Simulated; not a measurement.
# The substitutional impurity Sb_Li in LiTaF6 (R-3) at charge 0

One charge state (0) of a substitutional impurity in LiTaF6 (R-3), run in a cell of 64 host atoms with 1 Li taken out and 1 Sb put in.

Main program and level: unnamed code; plane-wave PAW DFT, LDA; relaxation and single points of a defect supercell.

## (1) Starting point

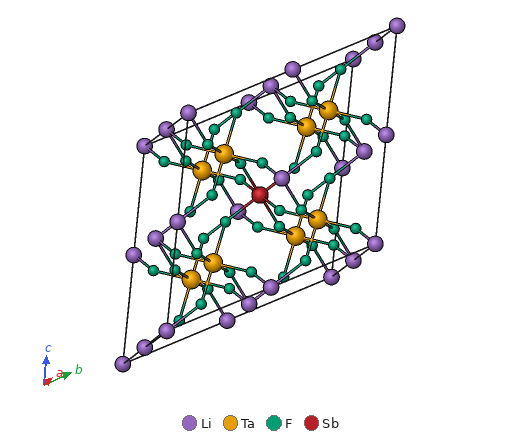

The starting structure, seen slightly off an axis (lithium purple, tantalum orange, fluorine teal, antimony red). Bonds to atoms that aren't drawn are left out. Some periodic images of atoms are drawn too.

The cell holds 64 atoms: 7 Li, 8 Ta, 48 F and 1 Sb. Its edges and angles: a = 10.633 Å, b = 10.633 Å, c = 10.633 Å, α = 56.4°, β = 56.4°, γ = 56.4°. It derives from LiTaF6 (space group R-3). Nearest the centre at fractional (0.250, 0.750, 0.750): Sb25 at 0.00 Å, F28 at 1.95 Å, F31 at 1.95 Å, F30 at 1.95 Å, F32 at 1.95 Å, F29 at 1.95 Å, F27 at 1.95 Å, F47 at 3.65 Å.

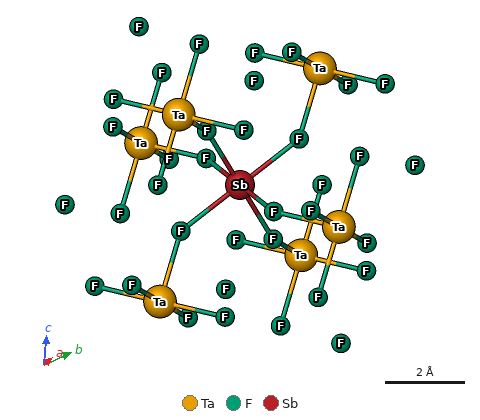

The atoms within 5 Å of the centre. Bonds to atoms that aren't drawn are left out.

Coordinates:

```xyz
64
Lattice="5.0267 2.9022 8.9092 -5.0267 2.9022 8.9092 0.0000 -5.8043 8.9092" Properties=species:S:1:pos:R:3 pbc="T T T"
Li    0.0000    0.0000    6.6819
Ta    0.0000    0.0000    0.0000
F     0.9809   -1.2412    7.8146
F    -1.5653   -0.2289    7.8146
F     0.5844    1.4701    7.8146
F    -0.9809    1.2412    5.5492
F     1.5653    0.2289    5.5492
F    -0.5844   -1.4701    5.5492
Li    0.0000   -2.9022   11.1365
Ta    0.0000   -2.9022    4.4546
F     0.9809   -4.1433   12.2692
F    -1.5653   -3.1311   12.2692
F     0.5844   -1.4321   12.2692
F    -0.9809   -1.6610   10.0038
F     1.5653   -2.6733   10.0038
F    -0.5844   -4.3722   10.0038
Li   -2.5134    1.4511   11.1365
Ta   -2.5134    1.4511    4.4546
F    -1.5325    0.2099   12.2692
F    -4.0787    1.2222   12.2692
F    -1.9289    2.9211   12.2692
F    -3.4942    2.6923   10.0038
F    -0.9480    1.6800   10.0038
F    -3.0978   -0.0190   10.0038
Sb   -2.5134   -1.4511   15.5911
Ta   -2.5134   -1.4511    8.9092
F    -1.5325   -2.6923   16.7239
F    -4.0787   -1.6800   16.7239
F    -1.9289    0.0190   16.7239
F    -3.4942   -0.2099   14.4584
F    -0.9480   -1.2222   14.4584
F    -3.0978   -2.9211   14.4584
Li    2.5134    1.4511   11.1365
Ta    2.5134    1.4511    4.4546
F     3.4942    0.2099   12.2692
F     0.9480    1.2222   12.2692
F     3.0978    2.9211   12.2692
F     1.5325    2.6923   10.0038
F     4.0787    1.6800   10.0038
F     1.9289   -0.0190   10.0038
Li    2.5134   -1.4511   15.5911
Ta    2.5134   -1.4511    8.9092
F     3.4942   -2.6923   16.7239
F     0.9480   -1.6800   16.7239
F     3.0978    0.0190   16.7239
F     1.5325   -0.2099   14.4584
F     4.0787   -1.2222   14.4584
F     1.9289   -2.9211   14.4584
Li    0.0000    2.9022   15.5911
Ta    0.0000    2.9022    8.9092
F     0.9809    1.6610   16.7239
F    -1.5653    2.6733   16.7239
F     0.5844    4.3722   16.7239
F    -0.9809    4.1433   14.4584
F     1.5653    3.1311   14.4584
F    -0.5844    1.4321   14.4584
Li    0.0000    0.0000   20.0457
Ta    0.0000    0.0000   13.3638
F     0.9809   -1.2412   21.1785
F    -1.5653   -0.2289   21.1785
F     0.5844    1.4701   21.1785
F    -0.9809    1.2412   18.9130
F     1.5653    0.2289   18.9130
F    -0.5844   -1.4701   18.9130
```

Screening for the image-charge correction: ε∞ = 2.33, ε0 = (6.24, 6.24, 6.42), computed on the host (DFPT, LDA).

The cell's shortest repeat is 10.1 Å.

## (2) Geometry, LDA

The atoms start from small random displacements, which break the site symmetry. Forces are taken at one point at (¼, ¼, ¼).

A first try with fixed occupations did not converge (60 cycles in all, 23 s). This run has a Fermi–Dirac width of 0.01 eV.

Contents of q0.relax_smeared/input.yaml:

```yaml
crystal:
  lattice:
    - [2.51335179, 1.45108435, 4.45460915]
    - [-2.51335179, 1.45108435, 4.45460915]
    - [0.0, -2.90216864, 4.45460916]
  atoms:
    - { symbol: Li, position: [0.5, 0.5, 0.5] }
    - { symbol: Ta, position: [0.0, 0.0, 0.0] }
    - { symbol: F, position: [0.63733925, 0.24706806, 0.86987386] }
    - { symbol: F, position: [0.24706806, 0.86987386, 0.63733925] }
    - { symbol: F, position: [0.86987386, 0.63733925, 0.24706806] }
    - { symbol: F, position: [0.36266075, 0.75293194, 0.13012614] }
    - { symbol: F, position: [0.75293194, 0.13012614, 0.36266075] }
    - { symbol: F, position: [0.13012614, 0.36266075, 0.75293194] }
  supercell: [2, 2, 2]
  defects: [{ substitution: { at: 24, symbol: Sb } }]
basis:
  ecutwfc: 420
  xc_grid: 2
hamiltonian:
  xc: lda
kpoints:
  mp_grid: { grid: [1, 1, 1], shift: [0.25, 0.25, 0.25] }
scf:
  occupations: { method: fermi_dirac, width: 0.01 }
  max_iter: 60
output:
  forces: true
  charged_corrections: { epsilon: 2.33, static_epsilon: [6.24, 6.24, 6.42] }
relax:
  f_tol: 0.02
  max_steps: 80
  random_displacement: { seed: 6159 }
checkpoint:
  write: "../q0.relax_smeared.run"
  compress: false
  write_wavefunctions: true
  write_every: 100000
```

On the command line:

```
$ dft run input.yaml --threads 4 --pin off --max-ram 6594MiB --backend cpu --events-out ev --progress --plain --runs-dir out
```

Numbers of over 12 decimals in the logs are rounded to 6 here.

The log of the run:

```text
[... repeated set-up lines and file paths are left out, and long positions are rounded to six places ...]
Engine: dft, x86_64-unknown-linux-gnu
Pseudopotentials: kind: paw
Pseudopotential: Li, paw, valence charge 3, recommended cutoff 420 eV (normal), Li.paw
Pseudopotential: Ta, paw, valence charge 13, recommended cutoff 420 eV (normal), Ta.paw
Pseudopotential: F, paw, valence charge 7, recommended cutoff 420 eV (normal), F.paw
Pseudopotential: Sb, paw, valence charge 15, recommended cutoff 420 eV (normal), Sb.paw
Functional definition: SPW92
  exchange = slater_x
  correlation = pw_c
Crystal: 64 atoms, lattice volume = 779.824 Å³
Basis set: ecut = 420 eV, 15251 PW (Γ), exchange–correlation on 144×144×144 points (8 copies of the dense FFT grid, shifted against one another)
Bands: 302, of which v1, the nominal top of the filled ones, is band 238 counted from 1 (237 counted from 0)
Symmetry: 1 space group operations
k-points: 1
Non-local potential: Li, projectors of the file, l = 0: 3, l = 1: 2, l = 2: 1
Non-local potential: Ta, projectors of the file, l = 0: 3, l = 1: 2, l = 2: 2, l = 3: 1
Non-local potential: F, projectors of the file, l = 0: 2, l = 1: 2, l = 2: 1
Non-local potential: Sb, projectors of the file, l = 0: 2, l = 1: 2, l = 2: 2, l = 3: 2
PAW form: soft (Blöchl's): semilocal exchange-correlation on the pseudo side does not see the compensation charge
PAW frozen core: Ta, regenerated for the run's functional, and the local potential with it (the file was generated under x = pbe(κ = 0.804, μ = 0.219515), c = pbe(β = 0.066725))
PAW frozen core: F, regenerated for the run's functional, and the local potential with it (the file was generated under x = pbe(κ = 0.804, μ = 0.219515), c = pbe(β = 0.066725))
PAW frozen core: Sb, regenerated for the run's functional, and the local potential with it (the file was generated under x = pbe(κ = 0.804, μ = 0.219515), c = pbe(β = 0.066725))
PAW one-centre angular grid: Li, 110 points (default); XC on 64 Gauss nodes
PAW one-centre angular grid: Ta, 590 points (default); XC on 64 Gauss nodes
PAW one-centre angular grid: F, 110 points (default); XC on 64 Gauss nodes
PAW one-centre angular grid: Sb, 590 points (default); XC on 64 Gauss nodes
Initial density: superposition of atomic densities (neutral atoms: chi_scale 0, normalization atom), corrected by the library's trained network
Initial wavefunctions: pseudopotential atomic-orbital guess
Functional: x = slater, c = lda
SCF iter   1: F=—  HF=-123368.510088 eV  |F-HF|=—  |Δ(HF+E_count)|=         —  Δρ=2.72e-2  dr2=6.53e0  ethr=1.77e-3  ⟨swp⟩=5.0  Hψ=1159  notcnv=0  defer=29
preconditioner: auto → LDOS  [insulator: Δε(μ)=0.075 eV  Ē_g=15.575 eV  σ=0.010 eV  W_gap=0.95  n_scr=198 (ndim 8)  ℏωp=25.9 eV  f_vac=0.149  D(μ)=9.83/eV (n_scr^D=52)  ε∞_Penn≈3.8  β→1.0]
SCF iter   2: F=—  HF=-123368.635278 eV  |F-HF|=—  |Δ(HF+E_count)|=   1.25e-1  Δρ=3.44e-2  dr2=7.60e0  ethr=1.37e-3  ⟨swp⟩=2.0  Hψ=559  notcnv=0  defer=41
SCF iter   3: F=—  HF=-123367.400924 eV  |F-HF|=—  |Δ(HF+E_count)|=    1.23e0  Δρ=1.08e-2  dr2=1.24e0  ethr=1.37e-3  ⟨swp⟩=2.0  Hψ=520  notcnv=0  defer=41
SCF iter   4: F=—  HF=-123367.372385 eV  |F-HF|=—  |Δ(HF+E_count)|=   2.85e-2  Δρ=1.18e-2  dr2=2.11e0  ethr=2.61e-4  ⟨swp⟩=2.0  Hψ=519  notcnv=0  defer=41
SCF iter   5: F=—  HF=-123367.257088 eV  |F-HF|=—  |Δ(HF+E_count)|=   1.15e-1  Δρ=7.81e-3  dr2=5.89e-1  ethr=2.61e-4  ⟨swp⟩=2.0  Hψ=278  notcnv=0  defer=41
SCF iter   6: F=—  HF=-123367.222538 eV  |F-HF|=—  |Δ(HF+E_count)|=   3.45e-2  Δρ=5.50e-3  dr2=3.70e-1  ethr=1.24e-4  ⟨swp⟩=3.0  Hψ=377  notcnv=0  defer=37
SCF iter   7: F=—  HF=-123367.180121 eV  |F-HF|=—  |Δ(HF+E_count)|=   4.24e-2  Δρ=4.33e-3  dr2=2.71e-1  ethr=7.77e-5  ⟨swp⟩=2.0  Hψ=293  notcnv=0  defer=37
SCF iter   8: F=—  HF=-123367.169790 eV  |F-HF|=—  |Δ(HF+E_count)|=   1.03e-2  Δρ=2.11e-3  dr2=7.71e-2  ethr=5.69e-5  ⟨swp⟩=2.0  Hψ=266  notcnv=0  defer=37
SCF iter   9: F=—  HF=-123367.164308 eV  |F-HF|=—  |Δ(HF+E_count)|=   5.48e-3  Δρ=2.00e-3  dr2=4.09e-2  ethr=1.62e-5  ⟨swp⟩=2.0  Hψ=289  notcnv=0  defer=37
SCF iter  10: F=—  HF=-123367.162650 eV  |F-HF|=—  |Δ(HF+E_count)|=   1.66e-3  Δρ=1.47e-3  dr2=3.16e-2  ethr=8.59e-6  ⟨swp⟩=2.0  Hψ=273  notcnv=0  defer=37
SCF iter  11: F=—  HF=-123367.161539 eV  |F-HF|=—  |Δ(HF+E_count)|=   1.11e-3  Δρ=7.71e-4  dr2=1.21e-2  ethr=6.63e-6  ⟨swp⟩=1.0  Hψ=265  notcnv=0  defer=37
SCF iter  12: F=—  HF=-123367.160976 eV  |F-HF|=—  |Δ(HF+E_count)|=   5.63e-4  Δρ=8.55e-4  dr2=1.28e-2  ethr=2.53e-6  ⟨swp⟩=1.0  Hψ=265  notcnv=0  defer=37
SCF iter  13: F=—  HF=-123367.160613 eV  |F-HF|=—  |Δ(HF+E_count)|=   3.63e-4  Δρ=5.24e-4  dr2=5.78e-3  ethr=2.53e-6  ⟨swp⟩=1.0  Hψ=348  notcnv=0  defer=37
SCF iter  14: F=—  HF=-123367.159108 eV  |F-HF|=—  |Δ(HF+E_count)|=   1.51e-3  Δρ=4.28e-4  dr2=5.63e-3  ethr=1.21e-6  ⟨swp⟩=2.0  Hψ=267  notcnv=0  defer=37
SCF iter  15: F=—  HF=-123367.158916 eV  |F-HF|=—  |Δ(HF+E_count)|=   1.92e-4  Δρ=2.57e-4  dr2=1.72e-3  ethr=1.18e-6  ⟨swp⟩=1.0  Hψ=265  notcnv=0  defer=37
SCF iter  16: F=—  HF=-123367.158830 eV  |F-HF|=—  |Δ(HF+E_count)|=   8.53e-5  Δρ=2.56e-4  dr2=1.55e-3  ethr=3.61e-7  ⟨swp⟩=1.0  Hψ=265  notcnv=0  defer=37
SCF iter  17: F=—  HF=-123367.158754 eV  |F-HF|=—  |Δ(HF+E_count)|=   7.67e-5  Δρ=2.03e-4  dr2=7.50e-4  ethr=3.25e-7  ⟨swp⟩=1.0  Hψ=265  notcnv=0  defer=37
SCF iter  18: F=—  HF=-123367.158710 eV  |F-HF|=—  |Δ(HF+E_count)|=   4.37e-5  Δρ=1.47e-4  dr2=4.25e-4  ethr=1.58e-7  ⟨swp⟩=1.0  Hψ=265  notcnv=0  defer=37
SCF iter  19: F=—  HF=-123367.158684 eV  |F-HF|=—  |Δ(HF+E_count)|=   2.59e-5  Δρ=1.30e-4  dr2=2.45e-4  ethr=8.92e-8  ⟨swp⟩=1.0  Hψ=265  notcnv=0  defer=37
SCF iter  20: F=—  HF=-123367.158660 eV  |F-HF|=—  |Δ(HF+E_count)|=   2.36e-5  Δρ=1.15e-4  dr2=1.47e-4  ethr=5.14e-8  ⟨swp⟩=2.0  Hψ=267  notcnv=0  defer=37
SCF iter  21: F=—  HF=-123367.158653 eV  |F-HF|=—  |Δ(HF+E_count)|=   7.14e-6  Δρ=7.61e-5  dr2=9.43e-5  ethr=3.08e-8  ⟨swp⟩=1.0  Hψ=265  notcnv=0  defer=37
SCF iter  22: F=—  HF=-123367.158643 eV  |F-HF|=—  |Δ(HF+E_count)|=   1.03e-5  Δρ=3.61e-5  dr2=2.60e-5  ethr=1.98e-8  ⟨swp⟩=2.0  Hψ=408  notcnv=0  defer=37
SCF iter  23: F=—  HF=-123367.158642 eV  |F-HF|=—  |Δ(HF+E_count)|=   1.34e-6  Δρ=2.74e-5  dr2=1.54e-5  ethr=5.45e-9  ⟨swp⟩=1.0  Hψ=265  notcnv=0  defer=37
SCF iter  24: F=-123367.158637 eV  HF=-123367.158641 eV  |F-HF|=3.20e-6  |Δ(HF+E_count)|=   1.19e-6  Δρ=1.38e-5  dr2=3.50e-6  ethr=2.10e-9  ⟨swp⟩=3.0  Hψ=783  notcnv=0
SCF 1 converged in 24 iterations: F = -123367.158637 eV  dr2 = 3.50e-6
[...]
relax step  19: F+E_penalty+E_count = -123374.71371767 eV  Δ(F+E_penalty+E_count) = -3.766e-5 eV  max|allowed force component| = 8.000e-2 eV/Å  Δτ_max = 0.0448 Å  (7 SCF iters, dr2 threshold 9.59e-7 eV, accepted)
relax step  20: F+E_penalty+E_count = -123374.71580967 eV  Δ(F+E_penalty+E_count) = -2.092e-3 eV  max|allowed force component| = 4.851e-2 eV/Å  Δτ_max = 0.0141 Å  (5 SCF iters, dr2 threshold 6.40e-6 eV, accepted)
relax step  21: F+E_penalty+E_count = -123374.71862585 eV  Δ(F+E_penalty+E_count) = -2.816e-3 eV  max|allowed force component| = 3.451e-2 eV/Å  Δτ_max = 0.0395 Å  (7 SCF iters, dr2 threshold 8.65e-7 eV, accepted)
relax step  22: F+E_penalty+E_count = -123374.72102838 eV  Δ(F+E_penalty+E_count) = -2.403e-3 eV  max|allowed force component| = 7.176e-2 eV/Å  Δτ_max = 0.0224 Å  (7 SCF iters, dr2 threshold 4.38e-7 eV, accepted)
relax step  23: F+E_penalty+E_count = -123374.76700255 eV  Δ(F+E_penalty+E_count) = -4.597e-2 eV  max|allowed force component| = 4.544e-1 eV/Å  Δτ_max = 0.1943 Å  (8 SCF iters, dr2 threshold 2.61e-6 eV, accepted)
relax step  24: F+E_penalty+E_count = -123374.83808290 eV  Δ(F+E_penalty+E_count) = -7.108e-2 eV  max|allowed force component| = 4.547e-1 eV/Å  Δτ_max = 0.1952 Å  (6 SCF iters, dr2 threshold 1.00e-4 eV, accepted)
relax step  25: F+E_penalty+E_count = -123374.83148899 eV  Δ(F+E_penalty+E_count) = +6.594e-3 eV  max|allowed force component| = 1.124e0 eV/Å  Δτ_max = 0.1587 Å  (6 SCF iters, dr2 threshold 1.00e-4 eV, rejected (line search))
relax step  26: F+E_penalty+E_count = -123374.90396079 eV  Δ(F+E_penalty+E_count) = -6.588e-2 eV  max|allowed force component| = 1.660e-1 eV/Å  Δτ_max = 0.0764 Å  (9 SCF iters, accepted)
relax step  27: F+E_penalty+E_count = -123374.94712378 eV  Δ(F+E_penalty+E_count) = -4.316e-2 eV  max|allowed force component| = 1.027e-1 eV/Å  Δτ_max = 0.1000 Å  (7 SCF iters, dr2 threshold 3.67e-6 eV, accepted)
relax step  28: F+E_penalty+E_count = -123374.98838112 eV  Δ(F+E_penalty+E_count) = -4.126e-2 eV  max|allowed force component| = 1.528e-1 eV/Å  Δτ_max = 0.1461 Å  (8 SCF iters, dr2 threshold 1.40e-6 eV, accepted)
relax step  29: F+E_penalty+E_count = -123375.00173643 eV  Δ(F+E_penalty+E_count) = -1.336e-2 eV  max|allowed force component| = 2.186e-1 eV/Å  Δτ_max = 0.1247 Å  (7 SCF iters, dr2 threshold 8.93e-6 eV, accepted)
relax step  30: F+E_penalty+E_count = -123375.01429610 eV  Δ(F+E_penalty+E_count) = -1.256e-2 eV  max|allowed force component| = 1.834e-1 eV/Å  Δτ_max = 0.0379 Å  (5 SCF iters, dr2 threshold 4.78e-5 eV, accepted)
relax step  31: F+E_penalty+E_count = -123375.02061165 eV  Δ(F+E_penalty+E_count) = -6.316e-3 eV  max|allowed force component| = 9.332e-2 eV/Å  Δτ_max = 0.0553 Å  (5 SCF iters, dr2 threshold 2.37e-5 eV, accepted)
relax step  32: F+E_penalty+E_count = -123375.00640811 eV  Δ(F+E_penalty+E_count) = +1.420e-2 eV  max|allowed force component| = 3.118e-1 eV/Å  Δτ_max = 0.1096 Å  (8 SCF iters, dr2 threshold 2.26e-6 eV, rejected (line search))
relax step  33: F+E_penalty+E_count = -123375.02835436 eV  Δ(F+E_penalty+E_count) = -7.743e-3 eV  max|allowed force component| = 2.006e-2 eV/Å  Δτ_max = 0.0528 Å  (8 SCF iters, accepted)
SCF iter   1: F=—  HF=-123375.031079 eV  |F-HF|=—  |Δ(HF+E_count)|=         —  Δρ=8.32e-4  dr2=3.37e-3  ethr=4.95e-6  ⟨swp⟩=5.0  Hψ=837  notcnv=0  defer=58
SCF iter   2: F=—  HF=-123375.030249 eV  |F-HF|=—  |Δ(HF+E_count)|=   8.30e-4  Δρ=3.87e-4  dr2=5.65e-4  ethr=7.09e-7  ⟨swp⟩=2.0  Hψ=555  notcnv=0  defer=56
SCF iter   3: F=—  HF=-123375.030135 eV  |F-HF|=—  |Δ(HF+E_count)|=   1.14e-4  Δρ=1.23e-4  dr2=8.40e-5  ethr=1.19e-7  ⟨swp⟩=2.0  Hψ=474  notcnv=0  defer=56
SCF iter   4: F=—  HF=-123375.028991 eV  |F-HF|=—  |Δ(HF+E_count)|=   1.14e-3  Δρ=4.33e-5  dr2=1.24e-5  ethr=1.77e-8  ⟨swp⟩=2.0  Hψ=474  notcnv=0  defer=56
SCF iter   5: F=—  HF=-123375.028988 eV  |F-HF|=—  |Δ(HF+E_count)|=   2.59e-6  Δρ=1.02e-5  dr2=1.43e-6  ethr=2.61e-9  ⟨swp⟩=2.0  Hψ=474  notcnv=0  defer=56
SCF iter   6: F=—  HF=-123375.028988 eV  |F-HF|=—  |Δ(HF+E_count)|=   2.91e-7  Δρ=5.98e-6  dr2=2.53e-7  ethr=3.00e-10  ⟨swp⟩=2.0  Hψ=474  notcnv=0  defer=56
SCF iter   7: F=-123375.028988 eV  HF=-123375.028988 eV  |F-HF|=3.84e-8  |Δ(HF+E_count)|=   4.65e-8  Δρ=3.04e-6  dr2=5.70e-8  ethr=2.10e-11  ⟨swp⟩=4.0  Hψ=921  notcnv=0
SCF 34 converged in 7 iterations: F = -123375.028988 eV  dr2 = 5.70e-8
relax step  34: F+E_penalty+E_count = -123375.02898788 eV  Δ(F+E_penalty+E_count) = -6.335e-4 eV  max|allowed force component| = 1.659e-2 eV/Å  Δτ_max = 0.0142 Å  (7 SCF iters, accepted)
NSCF: frozen V_eff on 1 k-points
the band table was solved once a step of the walk had ended and its energy, with any forces and stress, was formed, with the checks that follow a solve (1122 applications of the Hamiltonian). They found nothing against the state; [...]
SCF converged after 7 iterations
Free energy (F): -123375.028988 eV
Harris-Foulkes:  -123375.028988 eV  (|F-HF|=3.84e-8)
Internal energy: -123375.028988 eV  (E = F + TS)
E sigma→0 (E₀):  -123375.028988 eV
Fermi energy:    6.632369 eV
--- Per-component energies (eV) ---
  E_band       = -5155.441558
  E_kinetic    = 13099.128058
  E_local      = -40937.293124  (includes V_loc(G=0)·N_el)
  E_nonlocal   = 3931.836242
  E_hartree    = 15063.219178
  E_xc         = -5664.961756
  E_vxc        = -6639.257081  (∫ρ·V_xc dr)
  E_paw        = -78749.483961  (= ΣΔE_a)
  E_vpaw       = -4736.391045  (= ΣTr[D̂ρ^β])
  E_aug_tail   = 0.098446  (compensation charges beyond the density's cutoff)
  E_ewald      = -30125.638198
  E_core_change = 8.066128  (= ΣΔE_core)
  E_smearing   = -0.000000  (= −TS)
  E_closure    = 0.000000  (closes the sum)
  Σ components = -123375.028988   (vs F -123375.028988, Δ=0.00e0)
--- Forces (eV/Å), atoms counted from 1 ---
  atom   1  Li    -0.00019476     0.00464010    -0.00437010
  atom   2  Ta     0.00446748     0.00429605     0.00870905
  [... 3 atoms left out ...]
  atom   6  F      0.00241846     0.00172527     0.00280601
  [... 18 atoms left out ...]
  atom  25  Sb     0.00818415     0.00394111     0.00112315
  [... 1 atom left out ...]
  atom  27  F     -0.00005646    -0.00806173    -0.00379187
  atom  28  F     -0.00411630     0.00224611    -0.00454076
  atom  29  F     -0.01030556     0.00059930    -0.01263432
  atom  30  F     -0.00339997    -0.00165781    -0.00626765
  atom  31  F     -0.00412965     0.00389174     0.00153586
  atom  32  F      0.00133278    -0.00302686    -0.00002812
  [... 14 atoms left out ...]
  atom  47  F     -0.00292568    -0.00103889    -0.00135053
  [... 8 atoms left out ...]
  atom  56  F      0.00615926     0.00034661    -0.00667372
  [... 8 atoms left out ...]
  max |Σ_I F_I| component: 1.74e-4 eV/Å
--- Band table (eV) ---
  k-point 0: bands = ["-64.9271", "-64.9084", "-64.8144", "-64.7842", [... 294 left out ...] "15.0418", "15.1597", "15.3795", "15.4368"]
--- Relaxed structure (34 steps of the walk, 32 accepted, 0 SCFs on fresh bases) ---
  F+E_penalty+E_count = -123375.02898788 eV   max|allowed force component| = 1.659e-2 eV/Å
  atoms:
    - { symbol: Li, position: [0.251050, 0.254919, 0.252385] }
    - { symbol: Ta, position: [-0.008361, -0.001544, 0.007709] }
    [... 3 atoms left out ...]
    - { symbol: F, position: [0.178023, 0.379856, 0.065460] }
    [... 18 atoms left out ...]
    - { symbol: Sb, position: [0.330129, 0.794368, 0.657807] }
    [... 1 atom left out ...]
    - { symbol: F, position: [0.324571, 0.652775, 0.937419] }
    - { symbol: F, position: [0.112264, 0.939921, 0.817804] }
    - { symbol: F, position: [0.563263, 0.751869, 0.633784] }
    - { symbol: F, position: [0.192116, 0.898876, 0.505370] }
    - { symbol: F, position: [0.382202, 0.471449, 0.724839] }
    - { symbol: F, position: [0.053170, 0.683816, 0.879034] }
    [... 14 atoms left out ...]
    - { symbol: F, position: [0.887157, 0.065673, 0.672651] }
    [... 8 atoms left out ...]
    - { symbol: F, position: [0.516456, 0.673338, 0.448140] }
    [... 8 atoms left out ...]
```

Wall time 3.7 min (4 threads of Intel Xeon Platinum 8488C (Sapphire Rapids), shared host); peak memory 1.7 GiB.

[end of part 1 of 2]

[Logs are printed without paths, hosts, clocks, repeated set-up lines and the standing remarks that a program may print on its own settings, such as how far it seeks lower states.]

[Hosts, paths, dates, database ids (printed as entryN), source tags and the programs' standing remarks are cut or masked in the printed files.]

[A defect's name tells the site on which it was built; relaxed atoms can leave that site.]

[For some hosts the program warned that the k-mesh of the response run may be too coarse for force constants and the static dielectric constant; such warnings are not shown here.]
